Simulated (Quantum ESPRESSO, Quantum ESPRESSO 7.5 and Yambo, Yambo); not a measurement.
# Beyond one shot: AlP (F-43m)

How far does self-consistency move the gap of AlP (F-43m)?

Calculated with Quantum ESPRESSO 7.5 and Yambo 5.3.0; PBE and many-body steps on it, plane waves.

## (1) Set-up

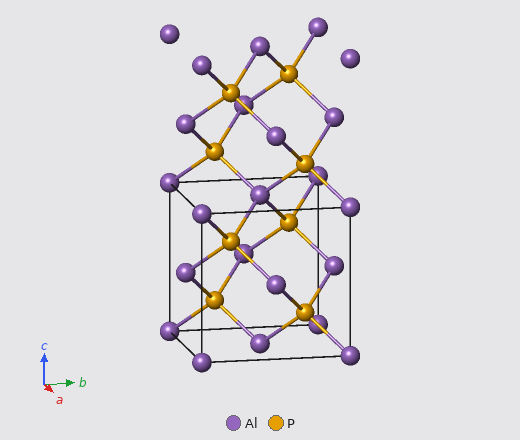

The starting structure, seen slightly off an axis (aluminium purple, phosphorus orange). 1×1×2 cells are drawn. This picture shows the conventional cell, with its axes. Bonds to atoms that aren't drawn are left out. Some periodic images of atoms are drawn too.

Structure file:

```cif
data_structure
_symmetry_space_group_name_H-M 'F-43m'
_symmetry_Int_Tables_number 216
_cell_length_a 5.4730
_cell_length_b 5.4730
_cell_length_c 5.4730
_cell_angle_alpha 90.000
_cell_angle_beta 90.000
_cell_angle_gamma 90.000
_cell_volume 163.93
loop_
_atom_site_label
_atom_site_type_symbol
_atom_site_symmetry_multiplicity
_atom_site_Wyckoff_symbol
_atom_site_fract_x
_atom_site_fract_y
_atom_site_fract_z
_atom_site_occupancy
Al1 Al 4 a 0.00000 0.00000 0.00000 1
P1 P 4 c 0.25000 0.25000 0.25000 1
```

The cell and positions are those that the Materials Project relaxed with its own functionals (PBE, PBE+U or r2SCAN), kept fixed.

## (2) Empty states on the mesh, 4×4×4 mesh, 174 bands

This step: Quantum ESPRESSO 7.5; DFT, PBE, plane waves, norm-conserving pseudopotentials.

The sums over transitions need many empty states on a uniform mesh; this step solves for them.

pw.in reads:

```
&control
  calculation = 'nscf'
  prefix = 'x'
  outdir = 'o'
  pseudo_dir = 'pseudo'
/
&system
  ibrav = 0
  nat = 2
  ntyp = 2
  ecutwfc = 36.0
  nbnd = 174
  force_symmorphic = .true.
/
&electrons
  conv_thr = 1e-9
  electron_maxstep = 80
  diago_full_acc = .true.
  diago_thr_init = 5e-6
/
ATOMIC_SPECIES
  Al 26.982 Al.upf
  P 30.974 P.upf
CELL_PARAMETERS angstrom
  -0.0000000000 2.7364837130 2.7364837130
  2.7364837130 -0.0000000000 2.7364837130
  2.7364837130 2.7364837130 -0.0000000000
ATOMIC_POSITIONS crystal
  Al 0.0000000000 0.0000000000 0.0000000000
  P 0.7500000000 0.7500000000 0.7500000000
K_POINTS automatic
  4 4 4 0 0 0
```

Started as:

```console
$ OMP_NUM_THREADS=1 mpirun -n 4 pw.x -nk 4 -in pw.in > pw.out
```

Output:

```text
Program PWSCF v.7.5 starts

     This program is part of the open-source Quantum ESPRESSO suite
     for quantum simulation of materials; please cite
         "P. Giannozzi et al., J. Phys.:Condens. Matter 21 395502 (2009);
         "P. Giannozzi et al., J. Phys.:Condens. Matter 29 465901 (2017);
         "P. Giannozzi et al., J. Chem. Phys. 152 154105 (2020);
     in publications or presentations arising from this work. More details at

     Atomic positions and unit cell read from directory:
     o/x.save/

     Message from routine setup:
[...]
76.4817  76.7706  77.0773  77.0773  78.9532  78.9532  81.4360  81.4360
     [... 10 further rows ...]
   134.3458 134.3458 137.3920 137.8578 137.9380 137.9380 138.6722 140.9998
   141.9275 141.9275 142.5714 145.1536 145.1536 145.5009

          k = 0.3536 0.0000 0.0000 (   998 PWs)   bands (ev):

     [... further k-points ...]

     highest occupied, lowest unoccupied level (ev):     4.9687    6.5562

     XML data file, pseudopotentials, collected wavefunctions

=------------------------------------------------------------------------------=
   JOB DONE.
=------------------------------------------------------------------------------=
```

The job ended after 4.7 s (4 MPI ranks of Arm Neoverse V1, shared host; peak memory 0.24 GiB; 18 s of CPU time).

This step gave:

| Item | Value |
| --- | --- |
| gap | 1.588 eV |
| k of the valence top | 0, 0, 0 |
| k of the conduction bottom | 0, -0.5, -0.5 |
| least direct gap | 3.223 eV |
| k points computed | 8 |
| lowest point of the top converged band, above the valence top | 137.8456 eV |

On this mesh the gap is 1.588 eV.

The density comes from a self-consistent run that is not shown.

## (3) Conversion and set-up

This step: Yambo 5.3.0; conversion and set-up on PBE, plane waves, norm-conserving pseudopotentials.

The states are converted to the many-body program's format and the q mesh is built.

Started as:

```console
$ (cd o/x.save; p2y > p2y.log; mv SAVE ../..); yambo > setup.log
```

Output:

```text
 Yambo, version 5.3.0

 [02] CORE Variables Setup
 =========================

  [02.01] Unit cells
  ==================

  Cell kind             :  FCC
  Atoms in the cell     :  Al  P
  number of Al atoms    :  1
  number of P  atoms    :  1

  List of atomic masses
  Mass of Al    :  26.98200
  Mass of P     :  30.97400

  List of atomic coordinates    : [cc]
  Al1       :  0.000000  0.000000  0.000000  order 1
  P1       :  7.756807  7.756807  7.756807  order 2

  Alat factors          :  5.171205  5.171205  5.171205 [a.u.]
  Direct lattice volume :  276.5701 [a.u.]
[...]
==========================================

 IBZ Q-points                                      :   8
 BZ  Q-points                                      :   64

 K/Q-points units:
 rlu = crystal or reduced units; cc = cartesian coordinates; iku = interal k-units

 Q [1]          [rlu]:  0.000000  0.000000  0.000000
 Q [2]          [rlu]: -0.18140E-16 -0.18140E-16  0.25000
 Q [3]          [rlu]:  0.36281E-16  0.36281E-16 -0.50000
[...]
Q [7]          [rlu]: -0.49889E-16 -0.50000     -0.50000
 Q [8]          [rlu]:  0.250000 -0.500000 -0.250000

  [03.01] X indexes
  =================

   [03.01.01] Sigma indexes
   ========================

 [06] Game Over & Game summary
```

## (4) G0W0

G0W0 replaces the xc potential by the self-energy, built once from these orbitals. Only a window of levels is corrected, while the sums run over the empty bands that the input names.

This step: G0W0 on PBE, plane waves, norm-conserving pseudopotentials.

gw1.in reads:

```
HF_and_locXC
gw0
dyson
ppa
em1d
rim_cut
RandQpts= 1000000
RandGvec= 1 RL
EXXRLvcs= 36 Ry
VXCRLvcs= 144 Ry
Chimod= "HARTREE"
% BndsRnXp
 1 | 174 |
%
NGsBlkXp= 15.5 Ry
% LongDrXp
 1 | 1 | 1 |
%
% GbndRnge
 1 | 174 |
%
DysSolver= "n"
ExtendOut
PPAPntXp= 27.21138 eV
% QPkrange
 1 | 1 | 3 | 6 |
 7 | 7 | 3 | 6 |
%
```

Started as:

```console
$ OMP_NUM_THREADS=1 mpirun -n 4 yambo -F gw1.in -J gw1 -C gw1 > gw1.log
```

Output:

```text
 Yambo, version 5.3.0

 [02] CORE Variables Setup
 =========================

  [... cell, symmetries and grids as in the set-up ...]

  [02.05] Energies & Occupations
  ==============================

  [X] === General ===
  [X] Electronic Temperature                        :  0.000000  0.000000 [eV K]
  [X] Bosonic    Temperature                        :  0.000000  0.000000 [eV K]
  [X] Finite Temperature mode                       : no
  [X] El. density                                   :  0.19520E+24 [cm-3]
  [X] Fermi Level                                   :  4.968675 [eV]

  [X] === Gaps and Widths ===
  [X] Conduction Band Min                           :  1.587504 [eV]
  [X] Valence Band Max                              :  0.000000 [eV]
  [X] Filled Bands                                  :   4
  [X] Empty Bands                                   :    5  174
  [X] Direct Gap                                    :  3.223039 [eV]
  [X] Direct Gap localized at k                     :  1
  [X] Indirect Gap                                  :  1.587504 [eV]
  [X] Indirect Gap between kpts                     :   1   7
  [X] Last valence band width                       :  2.793078 [eV]
  [X] 1st conduction band width                     :  2.732310 [eV]

 [03] Transferred momenta grid and indexing
 ==========================================

 IBZ Q-points                                      :   8
 BZ  Q-points                                      :   64

 K/Q-points units:
 rlu = crystal or reduced units; cc = cartesian coordinates; iku = interal k-units

 Q [1]          [rlu]:  0.000000  0.000000  0.000000
 Q [2]          [rlu]: -0.18140E-16 -0.18140E-16  0.25000
 Q [3]          [rlu]:  0.36281E-16  0.36281E-16 -0.50000
 Q [4]          [rlu]:  0.24945E-16  0.25000      0.25000
 Q [5]          [rlu]:  0.27547E-16  0.25000      0.50000
 Q [6]          [rlu]:  0.85251E-17  0.25000     -0.25000
 Q [7]          [rlu]: -0.49889E-16 -0.50000     -0.50000
 Q [8]          [rlu]:  0.250000 -0.500000 -0.250000

 [04] Coloumb potential Random Integration (RIM)
 ===============================================

  [04.01] RIM initialization
  ==========================

  * Diagonal components only detected *

  8 x (sBL volume)        :  0.112110 [a.u.]
  sBZ random points       :  1000000
  Points outside the sBZ  :   7999624
  RL volume               :  0.896880 [a.u.]
  Integrated volume       :  0.896922 [a.u.]

  [04.02] RIM integrals
  =====================

  Gamma point sphere radius             :  0.087465 [a.u.]
  Points outside the sphere             :   799635
  [Int_sBZ(q=0) 1/q^2]*(Vol_sBZ)^(-1/3) =:  7.763403
                                 should be <:  7.795600

  Summary of Coulomb integrals for non-metallic bands |Q|[au] RIM/Bare

  Q [1] 0.100000E-4 0.995870 * Q [2] 0.263062 1.064252
  Q [4] 0.303758 1.062849 * Q [6] 0.429579 1.026105
  Q [5] 0.503726 1.018634 * Q [3] 0.526125 1.016899
  Q [7] 0.607517 1.013477 * Q [8] 0.679224 1.010478

 [05] Dipoles
 ============

  [05.01] Setup: observables and procedures
  =========================================

 [06] Dynamic Dielectric Matrix (PPA)
 ====================================

 [WR./gw1//ndb.pp]---------------------------------------------------------------
  Brillouin Zone Q/K grids (IBZ/BZ)                :    8   64    8   64
  RL vectors                                       :  1411 [WF]
  Coulomb cutoff potential                         : none
  Electronic Temperature                           :  0.000000 [K]
  Bosonic    Temperature                           :  0.000000 [K]
  PPA    diel. fun.  energies                      : Perdew, Burke & Ernzerhof(X)+Perdew, Burke & Ernzerhof(C)
  wavefunctions                                    : Perdew, Burke & Ernzerhof(X)+Perdew, Burke & Ernzerhof(C)
  Global Gauge                                     : length
  X matrix size                                    :   331
  X band range                                     :    1  174
  X e/h energy range                               : -1.000000 -1.000000 [eV]
  X Time ordering                                  : R
  X Hxc Kernel                                     : HARTREE
  X Drude frequency                                :  0.000000  0.000000
  X poles                                          :  100.0000 [o/o]
  RL vectors in the sum                            :  1411
  [r,Vnl] included                                 : yes
  Field direction                                  :  0.577350E-5  0.577350E-5  0.577350E-5
  BZ energy Double Grid                            : no
  BZ energy DbGd points                            : 0
  BZ Q point size factor                           : -1.000000
  X Optical Averaged directions                    : none

 [07] Local Exchange-Correlation + Non-Local Fock
 ================================================

 [VXC] Plane waves :   7991
 [EXS] Plane waves :  1037

 QP @ state[ 1 ] K range:  1  1
 QP @ state[ 1 ] b range:   3   6
 QP @ state[ 2 ] K range:   7   7
 QP @ state[ 2 ] b range:   3   6

 [xc] Functional : Perdew, Burke & Ernzerhof(X)+Perdew, Burke & Ernzerhof(C)
 [xc] LIBXC used to calculate xc functional
  PP Number of Atomic Species                      :  2
  NLCC RL compoments                               :   7991
  PP Number of Atomic Species                      :  2
  NLCC RL compoments                               :   7991

 [xc] E_xc :  -2.503454 [Ha]
      E_xc :  -5.006909 [Ry]

  Local XC kind (lXC) : Perdew, Burke & Ernzerhof(X)+Perdew, Burke & Ernzerhof(C)
  Non-Local XC kind (nlXC) : Hartree-Fock

  Corrections @ K [1] :  [eV]
 <3|nlXC|3> = -14.05255  0.33881E-17 <3|lXC|3> = -11.88841 -0.21389E-16
 <4|nlXC|4> = -14.05258 -0.13416E-16 <4|lXC|4> = -11.88841 -0.59005E-16
 <5|nlXC|5> = -5.535959  0.57290E-17 <5|lXC|5> = -10.04539  0.18882E-15
 <6|nlXC|6> = -4.936246  0.20172E-17 <6|lXC|6> = -9.510987  0.000000

  Corrections @ K [7] :  [eV]
 <3|nlXC|3> = -13.95446  0.41686E-17 <3|lXC|3> = -10.94731  0.47204E-16
 <4|nlXC|4> = -13.95443  0.51493E-17 <4|lXC|4> = -10.94731 -0.47204E-16
 <5|nlXC|5> = -4.516146 -0.28903E-17 <5|lXC|5> = -8.245039 -0.10031E-15
 <6|nlXC|6> = -4.985871  0.33394E-17 <6|lXC|6> = -8.972072 -0.35403E-16

 [08] Dyson equation: Newton solver
 ==================================

  [08.01] G0W0 (W PPA)
  ====================

  [  GW  ] Bands range     :    1  174
  [GW/PPA] G damping       :  0.100000 [eV]

  QP @ state[ 1 ] K range:  1  1
  QP @ state[ 1 ] b range:   3   6
  QP @ state[ 2 ] K range:   7   7
  QP @ state[ 2 ] b range:   3   6

   Sc/G bands                                       :    1  174
   Sc/G damping                                     :  0.100000 ev
   Sc bands terminator                              : no
   Sx RL components                                 :  1037

   QP @ state[ 1 ] K range                          :  1  1
   QP @ state[ 1 ] b range                          :   3   6
   QP @ state[ 2 ] K range                          :   7   7
   QP @ state[ 2 ] b range                          :   3   6
   GF energies kind                                 : Perdew, Burke & Ernzerhof(X)+Perdew, Burke & Ernzerhof(C)
   GF WF`s kind                                     : Perdew, Burke & Ernzerhof(X)+Perdew, Burke & Ernzerhof(C)
   Xs energies kind                                 : Perdew, Burke & Ernzerhof(X)+Perdew, Burke & Ernzerhof(C)
   Xs WF`s kind                                     : Perdew, Burke & Ernzerhof(X)+Perdew, Burke & Ernzerhof(C)

 [11] Game Over & Game summary
```

Numbers from this step:

- G0W0 gap on the points computed: 2.427 eV
- starting gap on the mesh: 1.588 eV
- k of the valence top: 0, 0, 0
- k of the conduction bottom: 0, -0.5, -0.5
- least direct G0W0 gap on the computed points: 4.153 eV
- Z at the valence top: 0.7735
- Z at the conduction bottom: 0.8012

The gap on the mesh goes from 1.59 eV to 2.43 eV, a correction of +0.84 eV.

## (5) evGW0, cycle 1

This step: evGW0 on PBE, plane waves, norm-conserving pseudopotentials.

gw3.in, as its differences from gw1.in of step 4:

```diff
@@ -25,4 +25,4 @@
 % QPkrange
- 1 | 1 | 3 | 6 |
- 7 | 7 | 3 | 6 |
+ 1 | 8 | 1 | 8 |
 %
+GfnQPdb= "E < ./gw2/ndb.QP"
```

Started as:

```console
$ OMP_NUM_THREADS=1 mpirun -n 4 yambo -F gw3.in -J gw3,gw1_W -C gw3 > gw3.log
```

Output:

```text
 Yambo, version 5.3.0

 [02] CORE Variables Setup
 =========================

  [... cell, symmetries and grids as in the set-up ...]

  [02.05] Energies & Occupations
  ==============================

  [X] === General ===
  [X] Electronic Temperature                        :  0.000000  0.000000 [eV K]
  [X] Bosonic    Temperature                        :  0.000000  0.000000 [eV K]
  [X] Finite Temperature mode                       : no
  [X] El. density                                   :  0.19520E+24 [cm-3]
  [X] Fermi Level                                   :  4.968675 [eV]

  [X] === Gaps and Widths ===
  [X] Conduction Band Min                           :  1.587504 [eV]
  [X] Valence Band Max                              :  0.000000 [eV]
  [X] Filled Bands                                  :   4
  [X] Empty Bands                                   :    5  174
  [X] Direct Gap                                    :  3.223039 [eV]
  [X] Direct Gap localized at k                     :  1
  [X] Indirect Gap                                  :  1.587504 [eV]
  [X] Indirect Gap between kpts                     :   1   7
  [X] Last valence band width                       :  2.793078 [eV]
  [X] 1st conduction band width                     :  2.732310 [eV]

 [03] Transferred momenta grid and indexing
 ==========================================

 IBZ Q-points                                      :   8
 BZ  Q-points                                      :   64

 K/Q-points units:
 rlu = crystal or reduced units; cc = cartesian coordinates; iku = interal k-units

 Q [1]          [rlu]:  0.000000  0.000000  0.000000
 Q [2]          [rlu]: -0.18140E-16 -0.18140E-16  0.25000
 Q [3]          [rlu]:  0.36281E-16  0.36281E-16 -0.50000
[...]
[G+QP] Direct Gap localized at k                  :  1
  [G+QP] Indirect Gap                               :  2.426784 [eV]
  [G+QP] Indirect Gap between kpts                  :   1   7
  [G+QP] Last valence band width                    :  2.858466 [eV]
  [G+QP] 1st conduction band width                  :  2.760439 [eV]

  [coarse-grid] Minimum Bare Gap        [ev]:  1.587504
  [coarse-grid] Minimum Gap Correction  [ev]:  0.839280

  Eqp @ K [1]
   -10.9647      0.00000    -0.589745E-5 -0.121690E-5   4.15265      5.56332      5.56320      5.56318
  Eqp @ K [2]
  -10.33672  -3.22305  -0.45628  -0.45612   4.25432   6.16249   6.16248   7.78172
  Eqp @ K [3]
  -9.496089 -5.620238 -0.799900 -0.799886  3.740790  5.849010  5.848941  8.980377
  Eqp @ K [4]
  -10.16666  -2.92058  -1.32778  -1.32760   3.77808   5.04325   8.07906   8.07936
  Eqp @ K [5]
  -9.217044 -4.984427 -2.705826 -1.605325  3.707557  6.267536  7.848290  8.144684
  [... 2 further k-points ...]
  Eqp @ K [8]
  -8.699715 -5.000401 -3.245519 -2.858467  5.187221  6.977827  7.119840  7.315264

 [07] Dipoles
 ============

  [07.01] Setup: observables and procedures
  =========================================

 [08] Dynamic Dielectric Matrix (PPA)
 ====================================

   Sc/G bands                                       :    1  174
   Sc/G damping                                     :  0.100000 ev
   Sc bands terminator                              : no
   Sx RL components                                 :  1037

   QP @ state[ 1 ] K range                          :   1   8
   QP @ state[ 1 ] b range                          :   1   8
   GF energies kind                                 : Perdew, Burke & Ernzerhof(X)+Perdew, Burke & Ernzerhof(C)+ E < ./gw2/ndb.QP + @E Fit
   GF WF`s kind                                     : Perdew, Burke & Ernzerhof(X)+Perdew, Burke & Ernzerhof(C)
   Xs energies kind                                 : Perdew, Burke & Ernzerhof(X)+Perdew, Burke & Ernzerhof(C)
   Xs WF`s kind                                     : Perdew, Burke & Ernzerhof(X)+Perdew, Burke & Ernzerhof(C)

 [13] Game Over & Game summary
```

This step gave:

```
quasiparticle gap on the mesh                         : 2.516 eV
gap of the density functional on the mesh             : 1.588 eV
k of the valence top                                  : 0, 0, 0
k of the conduction bottom                            : 0, -0.5, -0.5
least direct quasiparticle gap on the computed points : 4.266 eV
Z at the valence top                                  : 0.7764
Z at the conduction bottom                            : 0.8122
```

Against G0W0 in Yambo (4×4×4 mesh, 174 bands, screening to 210.9 eV, Godby-Needs plasmon pole), the gap moves by +0.090 eV.

The program's own table gives 2.674 eV, which is too large where the input levels are shifted: this version takes Σc at the unshifted level E₀, yet steps from the shifted one. The value above is the Newton step from E₀, E₀ + Z(Σc + Σx − Vxc), rebuilt from the printed columns.

## (6) evGW0, cycle 2

The corrected levels of the last cycle go back in.

gw4.in, as its differences from gw3.in of step 5:

```diff
@@ -27,2 +27,2 @@
 %
-GfnQPdb= "E < ./gw2/ndb.QP"
+GfnQPdb= "E < ./gw3_fix/ndb.QP"
```

Started as:

```console
$ OMP_NUM_THREADS=1 mpirun -n 4 yambo -F gw4.in -J gw4,gw1_W -C gw4 > gw4.log
```

Output:

```text
 Yambo, version 5.3.0

 [02] CORE Variables Setup
 =========================

  [... cell, symmetries and grids as in the set-up ...]

  [02.05] Energies & Occupations
  ==============================

  [X] === General ===
  [X] Electronic Temperature                        :  0.000000  0.000000 [eV K]
  [X] Bosonic    Temperature                        :  0.000000  0.000000 [eV K]
  [X] Finite Temperature mode                       : no
  [X] El. density                                   :  0.19520E+24 [cm-3]
[...]
Sx RL components                                 :  1037

   QP @ state[ 1 ] K range                          :   1   8
   QP @ state[ 1 ] b range                          :   1   8
   GF energies kind                                 : Perdew, Burke & Ernzerhof(X)+Perdew, Burke & Ernzerhof(C)+ E < ./gw2/ndb.QP + @E Fit+ E < ./gw3_fix/
   GF WF`s kind                                     : Perdew, Burke & Ernzerhof(X)+Perdew, Burke & Ernzerhof(C)
   Xs energies kind                                 : Perdew, Burke & Ernzerhof(X)+Perdew, Burke & Ernzerhof(C)
   Xs WF`s kind                                     : Perdew, Burke & Ernzerhof(X)+Perdew, Burke & Ernzerhof(C)

 [13] Game Over & Game summary
```

This step gave:

| Quantity | Value |
| --- | --- |
| quasiparticle gap on the mesh | 2.525 eV |
| gap of the density functional on the mesh | 1.588 eV |
| k of the valence top | 0, 0, 0 |
| k of the conduction bottom | 0, -0.5, -0.5 |
| least direct quasiparticle gap on the computed points | 4.280 eV |

Against the cycle before, the gap moves by +0.009 eV.

The program's own table gives 2.698 eV, which is too large where the input levels are shifted: this version takes Σc at the unshifted level E₀, yet steps from the shifted one. The value above is the Newton step from E₀, E₀ + Z(Σc + Σx − Vxc), rebuilt from the printed columns.

(Part 1 of 2 ends here.)

[Paths, hosts, dates, memory and timing lines, banners, echoed tables and standing remarks are left out of the program output.]

[Logs are printed without paths, hosts, clocks, repeated set-up lines and the standing remarks that a program may print on its own settings, such as how far it seeks lower states.]

[Runs of the session that timed out or met a known fault of the program may be left out.]

[Hosts, paths, dates, database ids (printed as entryN), source tags and the programs' standing remarks are cut or masked in the printed files.]
